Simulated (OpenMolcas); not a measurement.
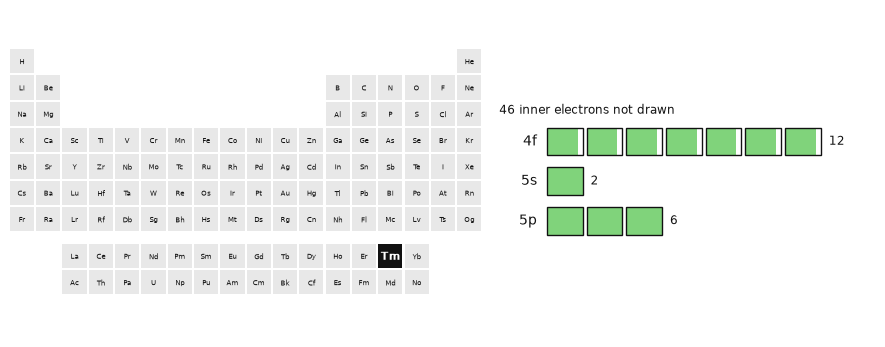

Left, the place of thulium in the periodic table; right, the outer shells of the leading configuration of the lowest level: a box for each of the 2l + 1 orbitals, shaded by the share of the shell that is filled, with the electron count at the right.

Tm³⁺: multiconfigurational calculation (part 1 of 2)

System: Tm³⁺, among 6 point charges of −0.5 e at 2.51 Å, tetragonal octahedron (D4h), axial distortion 0.92, whose field is part of the energies.
Method: state-averaged CASSCF, active space 12 electrons in the shell 4f, basis ANO-RCC-VDZP, DKH2 scalar Hamiltonian, spin-orbit coupling by RASSI with atomic mean-field integrals (OpenMolcas).

**Input**
```
&GATEWAY
Coord
1

Tm 0.0 0.0 0.0
Basis=ANO-RCC-VDZP
Group=XYZ
NoMove
AngMom=0.0 0.0 0.0
AMFI
XField
3 Angstrom 0
2.510000 0.000000 0.000000 -0.500000
0.000000 2.510000 0.000000 -0.500000
0.000000 0.000000 2.309200 -0.500000
&SEWARD
&RASSCF
FileOrb=start.orb
Symmetry=1
Spin=3
nActEl=12 0 0
Inactive=15 12
Ras2=0 7
CIRoot=21 21 1
SDav=21
CIMx=300
Iter=120 100
PrWF=0.3
OrbListing=Nothing
MaxOrb=0
>>> COPY $Project.JobIph JOB001
&RASSCF
FileOrb=start.orb
Symmetry=1
Spin=1
nActEl=12 0 0
Inactive=15 12
Ras2=0 7
CIRoot=28 28 1
SDav=28
CIMx=300
Iter=120 100
PrWF=0.3
OrbListing=Nothing
MaxOrb=0
CIOnly
>>> COPY $Project.JobIph JOB002
&RASSI
NrOfJobIphs=2 21 27
1 2 3 4 5 6 7 8 9 10 11 12 13 14 15 16 17 18 19 20 21
1 2 3 4 5 6 7 8 9 10 11 12 13 14 15 16 17 18 19 20 21 22 23 24 25 26 27
IphNames
JOB001
JOB002
EJob
SpinOrbit
DIPRint=1.0
SOCoupling=1000.0
Subsets=2
Property=9
'ANGMOM' 1 'ANGMOM' 2 'ANGMOM' 3 'MLTPL  1' 1 'MLTPL  1' 2 'MLTPL  1' 3
'AMFI' 1 'AMFI' 2 'AMFI' 3
SOProperty=3
'ANGMOM' 1 'ANGMOM' 2 'ANGMOM' 3
```

The file start.orb holds starting orbitals from an earlier step. A driver script formed the levels outside the program, from RASSI's spin-orbit matrix and the active-space energies, averaged over the components of each term or state.

Hardware: 1 thread of Arm Neoverse V1, 24 GiB of memory available, shared host.

Launched with:
```bash
OMP_NUM_THREADS=1 MOLCAS_MEM=2252 MOLCAS_PROJECT=a pymolcas a.inp > a.log  # once for each step of the input, in one work folder
```

**Log (extracts)**
```
--- SEWARD ---
Basis set label: TM.ANO-RCC...7S6P4D2F1G.

      Electronic valence basis set:
      ------------------
      Associated Effective Charge  69.000000 au
      Associated Actual Charge     69.000000 au
      Nuclear Model: Point charge

      Shell  nPrim  nBasis  Cartesian Spherical Contaminant
         s      25       7        X
         p      22       6        X
         d      15       4                 X
         f      11       2                 X
         g       4       1                 X
                  Relativistic Douglas-Kroll-Hess integrals:
                    - DKH order of Hamiltonian: 2
                    - DKH order of Properties : 0
                  Atomic mean-field integrals
--- RASSCF ---
Wave function specifications:
      -----------------------------

      Number of closed shell electrons          54
      Number of electrons in active shells      12
      Max number of holes in RAS1 space          0
      Max nr of electrons in RAS3 space          0
      Number of inactive orbitals               27
      Number of active orbitals                  7
      Number of secondary orbitals              34
      Spin quantum number                      1.0
      State symmetry                             1
Orbital specifications:
      -----------------------

      Symmetry species                           1   2
                                                ag  au
      Frozen orbitals                            0   0
      Inactive orbitals                         15  12
      Active orbitals                            0   7
      RAS1 orbitals                              0   0
      RAS2 orbitals                              0   7
      RAS3 orbitals                              0   0
      Secondary orbitals                        21  13
      Deleted orbitals                           0   0
      Number of basis functions                 36  32
      Number of CSFs                            21
      Number of root(s) required                21
      Iter CI   SX   CI       RASSCF       Energy    max ROT     max BLB   max BLB  Level Ln srch  Step   QN
          iter iter root      energy       change     param      element    value   shift minimum  type update
 Nr of preliminary CI iterations:   1
      Total energies have been shifted. Add               -13000.00 au
        1   1    7    0  -555.12259301    0.00E+00  -6.47E-02   16  29 2  4.30E-01*  0.03   0.00    SX    NO
        2   1    8    0  -555.14930192   -2.67E-02*  7.30E-02   14  27 2 -4.37E-01*  0.00   0.00    SX    NO
        3   1    7    0  -555.11506257    3.42E-02* -7.53E-02   16  29 2  5.04E-01*  0.02   0.00    SX    NO
        4   1    8    0  -555.11882910   -3.77E-03* -7.87E-02   14  27 2 -4.76E-01*  0.00   0.00    SX    NO
        5   1    7    0  -555.08505042    3.38E-02*  2.45E-02   14  27 2  5.48E-01*  0.04   0.48    LS   YES
        6   1    7    0  -555.25718509   -1.72E-01* -2.96E-02   19  32 2  2.16E-01*  0.00   1.66    SX   YES
        7   1    8    0  -555.26885886   -1.17E-02* -2.49E-02   14  27 2 -1.68E-01*  0.00   0.55    SX   YES
        8   1    7    0  -555.27269330   -3.83E-03*  2.26E-02   14  27 2  1.55E-01*  0.00   0.53    SX   YES
        9   1    7    0  -555.27568433   -2.99E-03*  2.10E-02   14  27 2 -1.38E-01*  0.00   0.52    SX   YES
       10   1    7    0  -555.27681314   -1.13E-03*  2.00E-02   14  27 2  1.34E-01*  0.00   0.51    SX   YES
       11   1    7    0  -555.27815931   -1.35E-03* -1.93E-02   14  27 2 -1.25E-01*  0.00   0.51    SX   YES
       12   1    7    0  -555.27855508   -3.96E-04* -1.88E-02   14  27 2  1.24E-01*  0.00   0.51    SX   YES
       13   1    7    0  -555.27932599   -7.71E-04* -1.84E-02   14  27 2 -1.18E-01*  0.00   0.51    SX   YES
       14   1    7    0  -555.27943171   -1.06E-04* -1.81E-02   14  27 2  1.19E-01*  0.00   0.50    SX   YES
       15   1    7    0  -555.27994455   -5.13E-04* -1.78E-02   14  27 2 -1.15E-01*  0.00   0.51    SX   YES
       16   1    7    0  -555.27991237    3.22E-05* -1.28E-02   14  27 2  1.16E-01*  0.00   0.50    SX   YES
       17   1    7    0  -555.28762532   -7.71E-03*  3.85E-03   14  27 2 -4.97E-02*  0.00   0.70    QN   YES
       18   1    5    0  -555.28939119   -1.77E-03* -2.96E-05   11  24 2  1.73E-04*  0.00   1.00    QN   YES
       19   1    4    0  -555.28939123   -3.50E-08* -4.23E-06   11  24 2  2.26E-05   0.00   1.15    QN   YES
       20   1    3    0  -555.28939123   -6.18E-10  -1.12E-07    9  25 2 -5.36E-07   0.00   1.00    QN   YES
      Convergence after 20 iterations
       21   1    3    0  -555.28939123   -3.09E-11  -1.12E-07   16  25 2  7.91E-08   0.00   1.00    QN   YES
      Natural orbitals and occupation numbers for root  1
      sym 2:   1.837014   2.000000   1.837014   1.325972   1.325972   1.837014   1.837014
      Natural orbitals and occupation numbers for root  2
      sym 2:   1.962181   1.962181   2.000000   1.373862   1.373862   1.663957   1.663957
      Natural orbitals and occupation numbers for root  3
      sym 2:   1.663957   1.962181   1.373862   1.373862   2.000000   1.663957   1.962181
::    RASSCF root number  1 Total energy: -13555.32594641
::    RASSCF root number  2 Total energy: -13555.32590142
::    RASSCF root number  3 Total energy: -13555.32590142
::    RASSCF root number  4 Total energy: -13555.32581079
::    RASSCF root number  5 Total energy: -13555.32575048
::    RASSCF root number  6 Total energy: -13555.32570343
::    RASSCF root number  7 Total energy: -13555.32570343
::    RASSCF root number  8 Total energy: -13555.32551884
::    RASSCF root number  9 Total energy: -13555.32546000
::    RASSCF root number 10 Total energy: -13555.32487967
::    RASSCF root number 11 Total energy: -13555.32487967
::    RASSCF root number 12 Total energy: -13555.28956781
::    RASSCF root number 13 Total energy: -13555.28956781
::    RASSCF root number 14 Total energy: -13555.28949679
::    RASSCF root number 15 Total energy: -13555.28942947
::    RASSCF root number 16 Total energy: -13555.28925671
::    RASSCF root number 17 Total energy: -13555.28925671
::    RASSCF root number 18 Total energy: -13555.28914049
::    RASSCF root number 19 Total energy: -13555.15698334
::    RASSCF root number 20 Total energy: -13555.15698334
::    RASSCF root number 21 Total energy: -13555.15607772
--- RASSCF ---
Wave function specifications:
      -----------------------------

      Number of closed shell electrons          54
      Number of electrons in active shells      12
      Max number of holes in RAS1 space          0
      Max nr of electrons in RAS3 space          0
      Number of inactive orbitals               27
      Number of active orbitals                  7
      Number of secondary orbitals              34
      Spin quantum number                      0.0
      State symmetry                             1
Orbital specifications:
      -----------------------

      Symmetry species                           1   2
                                                ag  au
      Frozen orbitals                            0   0
      Inactive orbitals                         15  12
      Active orbitals                            0   7
      RAS1 orbitals                              0   0
      RAS2 orbitals                              0   7
      RAS3 orbitals                              0   0
      Secondary orbitals                        21  13
      Deleted orbitals                           0   0
      Number of basis functions                 36  32
      Number of CSFs                            28
      Number of root(s) required                28
      Iter CI   SX   CI       RASSCF       Energy    max ROT     max BLB   max BLB  Level Ln srch  Step   QN
          iter iter root      energy       change     param      element    value   shift minimum  type update
 Nr of preliminary CI iterations:   1
        1   1    0    0-13555.20439300    0.00E+00   0.00E+00   16  29 2 -7.94E-03*  0.00   0.00    SX    NO
      Natural orbitals and occupation numbers for root  1
      sym 2:   2.000000   1.967484   1.837622   1.194894   1.837622   1.967484   1.194894
      Natural orbitals and occupation numbers for root  2
      sym 2:   1.194894   1.967484   2.000000   1.194894   1.837622   1.837622   1.967484
      Natural orbitals and occupation numbers for root  3
      sym 2:   1.850694   1.960702   1.188604   1.960702   2.000000   1.188604   1.850694
::    RASSCF root number  1 Total energy: -13555.28484119
::    RASSCF root number  2 Total energy: -13555.28484119
::    RASSCF root number  3 Total energy: -13555.28482258
::    RASSCF root number  4 Total energy: -13555.28443867
::    RASSCF root number  5 Total energy: -13555.28435680
::    RASSCF root number  6 Total energy: -13555.28433688
::    RASSCF root number  7 Total energy: -13555.28433688
::    RASSCF root number  8 Total energy: -13555.28418023
::    RASSCF root number  9 Total energy: -13555.28411960
::    RASSCF root number 10 Total energy: -13555.19862603
::    RASSCF root number 11 Total energy: -13555.19830596
::    RASSCF root number 12 Total energy: -13555.19795774
::    RASSCF root number 13 Total energy: -13555.19772229
::    RASSCF root number 14 Total energy: -13555.19772229
::    RASSCF root number 15 Total energy: -13555.17186735
::    RASSCF root number 16 Total energy: -13555.17177906
::    RASSCF root number 17 Total energy: -13555.17177906
::    RASSCF root number 18 Total energy: -13555.17161198
::    RASSCF root number 19 Total energy: -13555.17135964
::    RASSCF root number 20 Total energy: -13555.17107430
::    RASSCF root number 21 Total energy: -13555.17107430
::    RASSCF root number 22 Total energy: -13555.17067722
::    RASSCF root number 23 Total energy: -13555.17065811
::    RASSCF root number 24 Total energy: -13555.17033906
::    RASSCF root number 25 Total energy: -13555.17033906
::    RASSCF root number 26 Total energy: -13555.17022037
::    RASSCF root number 27 Total energy: -13555.17022000
::    RASSCF root number 28 Total energy: -13554.94939608
```

(Continued in part 2.) Outcome of the run: converged.

Time and hardware: the OpenMolcas run behind this took 11 s (wall time) on one thread of Arm Neoverse V1. The machine was shared with other jobs.
